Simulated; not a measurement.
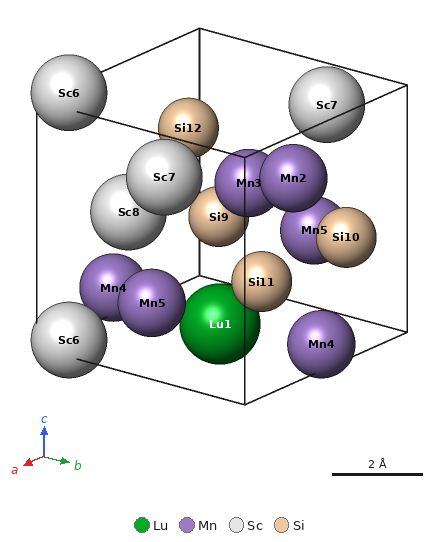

Fig. 1: The structure as given in the input (spheres-only view of the cell of the calculation, seen at an oblique angle; atoms are numbered from 1 in the order of the input). An atom can appear more than once, as a periodic image.

# Run report: LuSc3Mn4Si4, molecular dynamics (part 1 of 6)

LuSc3Mn4Si4 (disordered cell, 12 atoms in the cell), computed with DFT PBE, scalar-relativistic, plane waves, PAW, spin-polarised.

The structure derives from a Materials Project entry. It belongs to a series of runs on one base structure; here: quench, thermostat set-point from 2400 to 300 K. Figures and captions count atoms from 1; the log counts them from 0 in places.

**Input file**
```yaml
crystal:
  lattice:
    - [5.9176472743, 0.0, 0.0]
    - [0.0, 5.9176472743, 0.0]
    - [0.0, 0.0, 5.9176472743]
  atoms:
    - { symbol: Lu, position: [0.475676888, 0.4704394127, 0.0516969546] }
    - { symbol: Mn, position: [0.4622869674, 0.8131835419, 0.7159557062], spin: 2.298 }
    - { symbol: Mn, position: [0.3418664576, 0.5037907602, 0.5901057037], spin: 2.298 }
    - { symbol: Mn, position: [0.4784229306, 0.9603210185, 0.0827929951], spin: 2.298 }
    - { symbol: Mn, position: [0.9746727411, 0.5324432007, 0.2974976234], spin: 2.298 }
    - { symbol: Sc, position: [0.9095292124, 0.0835720889, 0.025357187], spin: 0.137 }
    - { symbol: Sc, position: [0.9629164934, 0.5837800457, 0.8142901702], spin: 0.137 }
    - { symbol: Sc, position: [0.6945478563, 0.2017375751, 0.5067562439], spin: 0.137 }
    - { symbol: Si, position: [0.1826441831, 0.2358212052, 0.3464609313] }
    - { symbol: Si, position: [0.1895213086, 0.8540656282, 0.4057487087] }
    - { symbol: Si, position: [0.6336898089, 0.7948604357, 0.3440229379] }
    - { symbol: Si, position: [0.2780563669, 0.1643747162, 0.7155127483] }
basis:
  ecutwfc: 420
kpoints:
  mp_grid: { grid: [1, 1, 1] }
hamiltonian:
  xc: pbe
scf:
  occupations: { method: gaussian, width: 0.1 }
  lower_state_search: "off"
  convergence: { dr2_threshold: 1.0e-06 }
output:
  forces: true
  stress: true
  eigenvalues: true
  populations: true
magnetization:
  spin_polarized: true
md:
  timestep: 3.0
  n_steps: 240
  ensemble: nvt_langevin
  friction: 0.04
  temperature: 2400
  initial_velocities: maxwell_boltzmann
  seed: 851160
  temperature_schedule: [{ n_steps: 240, end_temperature: 300 }]
```

Run as:
```bash
dft run input.yaml --threads 8 --pin off --max-ram 14336MiB --backend cpu --events-out ev --progress --plain --runs-dir out
```

**The program's output**
```
Warning: md: disabling space-group detection — thermal motion breaks the input geometry's symmetry, so no spatial operation reduces the k-mesh or symmetrises the density; time reversal is kept, so that k and −k are solved as one point where they differ and the mesh holds both, and exact exchange and, on two spinor components, a DFT+U term hold to it where the run has them: on two components no moment then forms, and a state that bears one, which a typed moment (crystal.atoms[].spin; refused beside efield: under a hybrid functional) reaches, can lie lower, under hf by electronvolts; crystal.symmetry.detect: false (a key that needs symmetry detection or time reversal refuses this as the deck is read) with time_reversal: false beside it drops time reversal too
Warning: scf.convergence.dr2_threshold = 1e-6 eV is looser than this run's default, which is 1e-7 eV or tighter. The error in the forces grows as the threshold's square root, so leave the key out unless less accurate forces are enough
Warning: output.stress: scf.convergence.dr2_threshold = 1e-6 eV is looser than the 1.2e-9 eV advised for a printed stress (1e-10 eV for each atom of the cell: 12). What an SCF threshold leaves in a stress goes as its square root, and in the free energy as the threshold itself, and one threshold admits the most on a small cell: of the crystals measured, under no hybrid functional and no lock of the moments, on runs that ended without the residual-converged pass, on stresses that held no estimate of that error, the worst erred by over 100 MPa in a component at 1e-7 eV an atom and by under 5 at 1e-10. Set scf.convergence.dr2_threshold to 1.2e-9 eV or tighter. The threshold is an SCF's pass mark: one that does not reach it within its budget of iterations ends unconverged, or closes short of it on a stop that the run arms, and scf.convergence.dr2_threshold's page says what that costs each kind of run
Lu: projections on atomic orbitals take those of the free atom [Kr 4d10] 4f14 5s2 5p6 5d1 6s2, of charge +0.00 (hamiltonian.pseudopotentials.projection_atoms); the dataset's partial waves leave at most 5.1e-5 of an orbital's norm unspanned inside its sphere
Engine: dft, x86_64-unknown-linux-gnu
Pseudopotentials: kind: paw
Pseudopotential: Lu, paw, valence charge 25, recommended cutoff 420 eV (normal), Lu.paw
Pseudopotential: Mn, paw, valence charge 15, recommended cutoff 420 eV (normal), Mn.paw
Pseudopotential: Sc, paw, valence charge 11, recommended cutoff 420 eV (normal), Sc.paw
Pseudopotential: Si, paw, valence charge 4, recommended cutoff 420 eV (normal), Si.paw
Functional definition: PBE
  parameter kappa = 0.804
  parameter beta = 0.06672455060314922
  exchange = pbe_x(kappa = kappa, mu = beta*pi^2/3)
  correlation = pbe_c(beta = beta)
Crystal: 12 atoms, lattice volume = 207.227 Å³
Basis set: ecut = 420 eV, 3959 PW (Γ), exchange–correlation on 80×80×80 points (8 copies of the dense FFT grid, shifted against one another)
Bands: 87, of which v1, the nominal top of the filled ones, is band 67 counted from 1 (66 counted from 0)
Symmetry: 1 space group operations
k-points: 1
Non-local potential: Lu, projectors of the file, l = 0: 3, l = 1: 2, l = 2: 2, l = 3: 3
Non-local potential: Mn, projectors of the file, l = 0: 3, l = 1: 2, l = 2: 3, l = 3: 1
Non-local potential: Sc, projectors of the file, l = 0: 3, l = 1: 2, l = 2: 3, l = 3: 1
Non-local potential: Si, projectors of the file, l = 0: 2, l = 1: 2, l = 2: 2
PAW form: soft (Blöchl's): semilocal exchange-correlation on the pseudo side does not see the compensation charge
PAW one-centre angular grid: Lu, 590 points (default); XC on 64 Gauss nodes
PAW one-centre angular grid: Mn, 590 points (default); XC on 64 Gauss nodes
PAW one-centre angular grid: Sc, 590 points (default); XC on 64 Gauss nodes
PAW one-centre angular grid: Si, 110 points (default); XC on 64 Gauss nodes
Initial density: superposition of atomic densities (chi_scale 0.1, normalization cell)
Starting moments: Σ|m| = 9.603 μB on 7 of 12 sites
Initial wavefunctions: pseudopotential atomic-orbital guess
Functional: x = pbe(κ = 0.804, μ = 0.2195149727645171), c = pbe(β = 0.06672455060314922)
SCF iter   1: F=—  HF=-39286.917226 eV  |F-HF|=—  |Δ(HF+E_count)|=         —  Δρ=9.51e-2 (↑4.40e-2 ↓9.51e-2)  dr2=8.04e1  dr2_m=2.38e0  M=5.712 μB ∫|m|=7.142 μB  β_m=0.30  ethr=3.10e-3  ⟨swp⟩=8.0  Hψ=809  notcnv=0
preconditioner: auto → Kerker (q_TF=auto, 2.537 Å⁻¹)  [metal: Δε(μ)=0.075 eV  Ē_g=5.348 eV  σ=0.100 eV  W_gap=0.39  n_scr=56 (ndim 8)  ℏωp=21.6 eV  f_vac=0.000  D(μ)=15.03/eV (n_scr^D=170)]
spin=Collinear: Kerker preconditioning applied to the charge; magnetization (m = ρ↑ − ρ↓) channel mixes plain (no charge-response kernel on spin).
SCF iter   2: F=—  HF=-39283.117422 eV  |F-HF|=—  |Δ(HF+E_count)|=    3.80e0  Δρ=9.55e-2 (↑9.55e-2 ↓3.47e-2)  dr2=2.36e1  dr2_m=3.38e0  M=4.827 μB ∫|m|=6.497 μB  β_m=0.30  ethr=3.10e-3  ⟨swp⟩=4.5  Hψ=453  notcnv=0  defer=26
SCF iter   3: F=—  HF=-39281.654339 eV  |F-HF|=—  |Δ(HF+E_count)|=    1.46e0  Δρ=5.14e-2 (↑3.42e-2 ↓5.14e-2)  dr2=2.02e1  dr2_m=1.47e0  M=4.672 μB ∫|m|=6.574 μB  β_m=0.30  ethr=3.10e-3  ⟨swp⟩=4.0  Hψ=383  notcnv=0  defer=22
SCF iter   4: F=—  HF=-39281.275483 eV  |F-HF|=—  |Δ(HF+E_count)|=   3.79e-1  Δρ=6.07e-2 (↑4.99e-2 ↓6.07e-2)  dr2=2.64e1  dr2_m=1.37e0  M=4.034 μB ∫|m|=5.900 μB  β_m=0.30  ethr=3.10e-3  ⟨swp⟩=4.5  Hψ=405  notcnv=0  defer=25
SCF iter   5: F=—  HF=-39280.186192 eV  |F-HF|=—  |Δ(HF+E_count)|=    1.09e0  Δρ=2.65e-2 (↑2.65e-2 ↓2.22e-2)  dr2=4.71e0  dr2_m=5.46e-1  M=4.259 μB ∫|m|=6.391 μB  β_m=0.30  ethr=3.10e-3  ⟨swp⟩=5.0  Hψ=429  notcnv=0  defer=20
SCF iter   6: F=—  HF=-39279.963662 eV  |F-HF|=—  |Δ(HF+E_count)|=   2.23e-1  Δρ=1.74e-2 (↑1.74e-2 ↓1.65e-2)  dr2=8.08e-1  dr2_m=4.37e-1  M=4.094 μB ∫|m|=6.085 μB  β_m=0.30  ethr=3.10e-3  ⟨swp⟩=3.5  Hψ=311  notcnv=0  defer=20
SCF iter   7: F=—  HF=-39280.005306 eV  |F-HF|=—  |Δ(HF+E_count)|=   4.16e-2  Δρ=1.86e-2 (↑1.43e-2 ↓1.86e-2)  dr2=1.34e0  dr2_m=2.97e-1  M=4.044 μB ∫|m|=5.995 μB  β_m=0.30  ethr=6.03e-4  ⟨swp⟩=4.0  Hψ=323  notcnv=0  defer=18
SCF iter   8: F=—  HF=-39279.973446 eV  |F-HF|=—  |Δ(HF+E_count)|=   3.19e-2  Δρ=1.18e-2 (↑1.14e-2 ↓1.18e-2)  dr2=1.41e-1  dr2_m=2.36e-1  M=4.026 μB ∫|m|=5.880 μB  β_m=0.30  ethr=6.03e-4  ⟨swp⟩=2.5  Hψ=208  notcnv=0  defer=18
SCF iter   9: F=—  HF=-39279.996696 eV  |F-HF|=—  |Δ(HF+E_count)|=   2.33e-2  Δρ=1.10e-2 (↑9.15e-3 ↓1.10e-2)  dr2=5.59e-2  dr2_m=1.87e-1  M=4.008 μB ∫|m|=5.810 μB  β_m=0.30  ethr=1.05e-4  ⟨swp⟩=2.5  Hψ=265  notcnv=0  defer=18
SCF iter  10: F=—  HF=-39280.016845 eV  |F-HF|=—  |Δ(HF+E_count)|=   2.01e-2  Δρ=9.42e-3 (↑8.45e-3 ↓9.42e-3)  dr2=3.48e-2  dr2_m=1.47e-1  M=3.999 μB ∫|m|=5.736 μB  β_m=0.30  ethr=4.17e-5  ⟨swp⟩=2.0  Hψ=263  notcnv=0  defer=18
SCF iter  11: F=—  HF=-39280.034802 eV  |F-HF|=—  |Δ(HF+E_count)|=   1.80e-2  Δρ=8.34e-3 (↑7.76e-3 ↓8.34e-3)  dr2=1.07e-2  dr2_m=1.22e-1  M=3.996 μB ∫|m|=5.678 μB  β_m=0.30  ethr=2.60e-5  ⟨swp⟩=2.0  Hψ=288  notcnv=0  defer=18
SCF iter  12: F=—  HF=-39280.050255 eV  |F-HF|=—  |Δ(HF+E_count)|=   1.55e-2  Δρ=7.86e-3 (↑6.82e-3 ↓7.86e-3)  dr2=9.44e-3  dr2_m=1.01e-1  M=3.993 μB ∫|m|=5.619 μB  β_m=0.30  ethr=7.98e-6  ⟨swp⟩=2.0  Hψ=266  notcnv=0  defer=18
SCF iter  13: F=—  HF=-39280.064047 eV  |F-HF|=—  |Δ(HF+E_count)|=   1.38e-2  Δρ=7.34e-3 (↑6.55e-3 ↓7.34e-3)  dr2=5.83e-3  dr2_m=9.09e-2  M=3.993 μB ∫|m|=5.569 μB  β_m=0.30  ethr=7.04e-6  ⟨swp⟩=2.0  Hψ=244  notcnv=0  defer=18
SCF iter  14: F=—  HF=-39280.076305 eV  |F-HF|=—  |Δ(HF+E_count)|=   1.23e-2  Δρ=6.45e-3 (↑6.45e-3 ↓6.34e-3)  dr2=1.44e-3  dr2_m=7.75e-2  M=3.991 μB ∫|m|=5.523 μB  β_m=0.30  ethr=4.35e-6  ⟨swp⟩=2.0  Hψ=246  notcnv=0  defer=18
SCF iter  15: F=—  HF=-39280.087383 eV  |F-HF|=—  |Δ(HF+E_count)|=   1.11e-2  Δρ=6.56e-3 (↑5.73e-3 ↓6.56e-3)  dr2=4.61e-3  dr2_m=7.13e-2  M=3.990 μB ∫|m|=5.487 μB  β_m=0.30  ethr=1.07e-6  ⟨swp⟩=3.0  Hψ=292  notcnv=0  defer=18
Mixer restart at iter 15: flushing history
spin-set hold released at iteration 15 (site moments contracting): the magnetisation degrees of freedom join the quasi-Newton model from the next iteration; the mixer history was flushed
SCF iter  16: F=—  HF=-39280.097944 eV  |F-HF|=—  |Δ(HF+E_count)|=   1.06e-2  Δρ=6.48e-3 (↑6.48e-3 ↓5.03e-3)  dr2=9.82e-3  dr2_m=6.17e-2  M=3.988 μB ∫|m|=5.450 μB  β_m=0.65  ethr=1.07e-6  ⟨swp⟩=3.0  Hψ=319  notcnv=0  defer=18
SCF iter  17: F=—  HF=-39280.129283 eV  |F-HF|=—  |Δ(HF+E_count)|=   3.13e-2  Δρ=1.09e-2 (↑3.38e-3 ↓1.09e-2)  dr2=3.40e-1  dr2_m=6.24e-2  M=3.985 μB ∫|m|=5.421 μB  β_m=0.10  ethr=1.07e-6  ⟨swp⟩=3.0  Hψ=384  notcnv=0  defer=18  recentre
SCF iter  18: F=—  HF=-39280.121257 eV  |F-HF|=—  |Δ(HF+E_count)|=   8.03e-3  Δρ=5.43e-3 (↑5.07e-3 ↓5.43e-3)  dr2=6.01e-3  dr2_m=5.16e-2  M=3.983 μB ∫|m|=5.396 μB  β_m=0.18  ethr=1.07e-6  ⟨swp⟩=3.0  Hψ=467  notcnv=0  defer=18
SCF iter  19: F=—  HF=-39280.165852 eV  |F-HF|=—  |Δ(HF+E_count)|=   4.46e-2  Δρ=3.84e-3 (↑3.84e-3 ↓3.23e-3)  dr2=1.73e-2  dr2_m=2.07e-2  M=3.968 μB ∫|m|=5.414 μB  β_m=0.38  ethr=1.07e-6  ⟨swp⟩=3.0  Hψ=371  notcnv=0  defer=18
SCF iter  20: F=—  HF=-39280.186052 eV  |F-HF|=—  |Δ(HF+E_count)|=   2.02e-2  Δρ=4.34e-3 (↑3.23e-3 ↓4.34e-3)  dr2=5.08e-2  dr2_m=1.38e-2  M=3.963 μB ∫|m|=6.153 μB  β_m=0.69  ethr=1.07e-6  ⟨swp⟩=5.0  Hψ=561  notcnv=0  defer=18
SCF iter  21: F=—  HF=-39280.192348 eV  |F-HF|=—  |Δ(HF+E_count)|=   6.30e-3  Δρ=2.46e-3 (↑1.62e-3 ↓2.46e-3)  dr2=2.46e-2  dr2_m=4.06e-3  M=3.960 μB ∫|m|=5.951 μB  β_m=0.85  ethr=1.07e-6  ⟨swp⟩=3.0  Hψ=380  notcnv=0  defer=18
SCF iter  22: F=—  HF=-39280.201540 eV  |F-HF|=—  |Δ(HF+E_count)|=   9.19e-3  Δρ=3.94e-3 (↑3.94e-3 ↓3.53e-3)  dr2=1.39e-1  dr2_m=2.23e-3  M=3.950 μB ∫|m|=5.873 μB  β_m=0.63  ethr=1.07e-6  ⟨swp⟩=3.0  Hψ=406  notcnv=0  defer=18  recentre
SCF iter  23: F=—  HF=-39280.198144 eV  |F-HF|=—  |Δ(HF+E_count)|=   3.40e-3  Δρ=2.97e-3 (↑2.06e-3 ↓2.97e-3)  dr2=6.01e-2  dr2_m=1.58e-3  M=3.957 μB ∫|m|=6.036 μB  β_m=0.52  ethr=1.07e-6  ⟨swp⟩=3.0  Hψ=338  notcnv=0  defer=18
SCF iter  24: F=—  HF=-39280.196417 eV  |F-HF|=—  |Δ(HF+E_count)|=   1.73e-3  Δρ=1.12e-3 (↑1.06e-3 ↓1.12e-3)  dr2=7.60e-3  dr2_m=1.08e-3  M=3.949 μB ∫|m|=6.129 μB  β_m=0.68  ethr=1.07e-6  ⟨swp⟩=3.0  Hψ=317  notcnv=0  defer=18
SCF iter  25: F=—  HF=-39280.197081 eV  |F-HF|=—  |Δ(HF+E_count)|=   6.64e-4  Δρ=8.69e-4 (↑8.69e-4 ↓5.59e-4)  dr2=2.53e-3  dr2_m=4.68e-4  M=3.942 μB ∫|m|=6.119 μB  β_m=0.83  ethr=1.07e-6  ⟨swp⟩=2.0  Hψ=289  notcnv=0  defer=18
SCF iter  26: F=—  HF=-39280.197376 eV  |F-HF|=—  |Δ(HF+E_count)|=   2.95e-4  Δρ=3.57e-4 (↑3.27e-4 ↓3.57e-4)  dr2=4.78e-4  dr2_m=1.33e-4  M=3.940 μB ∫|m|=6.226 μB  β_m=0.80  ethr=1.07e-6  ⟨swp⟩=2.5  Hψ=349  notcnv=0  defer=18
SCF iter  27: F=—  HF=-39280.197570 eV  |F-HF|=—  |Δ(HF+E_count)|=   1.94e-4  Δρ=3.30e-4 (↑3.30e-4 ↓3.16e-4)  dr2=6.88e-4  dr2_m=5.51e-5  M=3.940 μB ∫|m|=6.214 μB  β_m=0.80  ethr=3.57e-7  ⟨swp⟩=3.0  Hψ=353  notcnv=0  defer=18
SCF iter  28: F=—  HF=-39280.197441 eV  |F-HF|=—  |Δ(HF+E_count)|=   1.29e-4  Δρ=4.69e-4 (↑4.48e-4 ↓4.69e-4)  dr2=2.12e-3  dr2_m=4.59e-5  M=3.940 μB ∫|m|=6.223 μB  β_m=0.65  ethr=3.57e-7  ⟨swp⟩=3.0  Hψ=320  notcnv=0  defer=18
SCF iter  29: F=—  HF=-39280.197380 eV  |F-HF|=—  |Δ(HF+E_count)|=   6.09e-5  Δρ=2.43e-4 (↑1.87e-4 ↓2.43e-4)  dr2=3.22e-4  dr2_m=3.18e-5  M=3.940 μB ∫|m|=6.218 μB  β_m=0.65  ethr=3.57e-7  ⟨swp⟩=2.0  Hψ=213  notcnv=0  defer=18
SCF iter  30: F=—  HF=-39280.197433 eV  |F-HF|=—  |Δ(HF+E_count)|=   5.28e-5  Δρ=3.03e-4 (↑2.92e-4 ↓3.03e-4)  dr2=7.78e-4  dr2_m=2.37e-5  M=3.940 μB ∫|m|=6.218 μB  β_m=0.49  ethr=2.40e-7  ⟨swp⟩=2.0  Hψ=250  notcnv=0  defer=18
SCF iter  31: F=—  HF=-39280.197429 eV  |F-HF|=—  |Δ(HF+E_count)|=   4.49e-6  Δρ=3.24e-4 (↑3.24e-4 ↓3.22e-4)  dr2=9.15e-4  dr2_m=2.14e-5  M=3.942 μB ∫|m|=6.219 μB  β_m=0.37  ethr=2.40e-7  ⟨swp⟩=2.0  Hψ=243  notcnv=0  defer=18
SCF iter  32: F=—  HF=-39280.197399 eV  |F-HF|=—  |Δ(HF+E_count)|=   2.98e-5  Δρ=1.36e-4 (↑1.03e-4 ↓1.36e-4)  dr2=5.49e-5  dr2_m=1.80e-5  M=3.941 μB ∫|m|=6.217 μB  β_m=0.52  ethr=2.40e-7  ⟨swp⟩=2.0  Hψ=182  notcnv=0  defer=18
SCF iter  33: F=—  HF=-39280.197409 eV  |F-HF|=—  |Δ(HF+E_count)|=   1.05e-5  Δρ=1.51e-4 (↑1.51e-4 ↓7.21e-5)  dr2=8.42e-5  dr2_m=1.11e-5  M=3.941 μB ∫|m|=6.222 μB  β_m=0.52  ethr=4.10e-8  ⟨swp⟩=2.0  Hψ=290  notcnv=0  defer=18
SCF iter  34: F=—  HF=-39280.197433 eV  |F-HF|=—  |Δ(HF+E_count)|=   2.35e-5  Δρ=3.02e-4 (↑2.01e-4 ↓3.02e-4)  dr2=6.85e-4  dr2_m=9.23e-6  M=3.941 μB ∫|m|=6.222 μB  β_m=0.17  ethr=4.10e-8  ⟨swp⟩=2.0  Hψ=264  notcnv=0  defer=18  recentre
SCF iter  35: F=—  HF=-39280.197412 eV  |F-HF|=—  |Δ(HF+E_count)|=   2.12e-5  Δρ=7.14e-5 (↑7.14e-5 ↓5.52e-5)  dr2=6.02e-6  dr2_m=6.62e-6  M=3.941 μB ∫|m|=6.225 μB  β_m=0.46  ethr=4.10e-8  ⟨swp⟩=2.0  Hψ=281  notcnv=0  defer=18
SCF iter  36: F=—  HF=-39280.197416 eV  |F-HF|=—  |Δ(HF+E_count)|=   4.16e-6  Δρ=5.38e-5 (↑5.38e-5 ↓4.79e-5)  dr2=5.31e-6  dr2_m=4.12e-6  M=3.940 μB ∫|m|=6.229 μB  β_m=0.73  ethr=4.50e-9  ⟨swp⟩=3.0  Hψ=341  notcnv=0  defer=18
SCF iter  37: F=—  HF=-39280.197425 eV  |F-HF|=—  |Δ(HF+E_count)|=   9.14e-6  Δρ=6.05e-5 (↑5.92e-5 ↓6.05e-5)  dr2=3.33e-5  dr2_m=1.27e-6  M=3.939 μB ∫|m|=6.232 μB  β_m=0.63  ethr=3.97e-9  ⟨swp⟩=2.5  Hψ=290  notcnv=0  defer=18  recentre
SCF iter  38: F=—  HF=-39280.197428 eV  |F-HF|=—  |Δ(HF+E_count)|=   2.59e-6  Δρ=8.86e-5 (↑8.57e-5 ↓8.86e-5)  dr2=7.88e-5  dr2_m=1.21e-6  M=3.939 μB ∫|m|=6.233 μB  β_m=0.49  ethr=3.97e-9  ⟨swp⟩=2.0  Hψ=274  notcnv=0  defer=18
SCF iter  39: F=—  HF=-39280.197425 eV  |F-HF|=—  |Δ(HF+E_count)|=   2.83e-6  Δρ=3.16e-5 (↑3.02e-5 ↓3.16e-5)  dr2=5.60e-6  dr2_m=8.62e-7  M=3.939 μB ∫|m|=6.234 μB  β_m=0.63  ethr=3.97e-9  ⟨swp⟩=2.0  Hψ=275  notcnv=0  defer=18
SCF iter  40: F=—  HF=-39280.197425 eV  |F-HF|=—  |Δ(HF+E_count)|=   5.92e-7  Δρ=4.96e-5 (↑1.88e-5 ↓4.96e-5)  dr2=1.16e-5  dr2_m=6.27e-7  M=3.939 μB ∫|m|=6.236 μB  β_m=0.67  ethr=3.97e-9  ⟨swp⟩=2.0  Hψ=287  notcnv=0  defer=18
SCF iter  41: F=—  HF=-39280.197426 eV  |F-HF|=—  |Δ(HF+E_count)|=   1.01e-6  Δρ=4.34e-5 (↑4.28e-5 ↓4.34e-5)  dr2=1.85e-5  dr2_m=1.17e-7  M=3.938 μB ∫|m|=6.238 μB  β_m=0.48  ethr=3.97e-9  ⟨swp⟩=2.0  Hψ=282  notcnv=0  defer=18
SCF iter  42: F=—  HF=-39280.197426 eV  |F-HF|=—  |Δ(HF+E_count)|=   7.59e-7  Δρ=2.68e-5 (↑2.68e-5 ↓1.73e-5)  dr2=4.71e-6  dr2_m=7.31e-8  M=3.938 μB ∫|m|=6.238 μB  β_m=0.39  ethr=3.97e-9  ⟨swp⟩=2.0  Hψ=282  notcnv=0  defer=18
```

Run time: the PBE dynamics run behind this (12 atoms in its input) took 5.5 min of wall time on 8 threads of Intel Xeon 6975P-C (Granite Rapids), with a peak memory of 0.63 GiB. The host was shared, so the time is rough. The program was a development build.
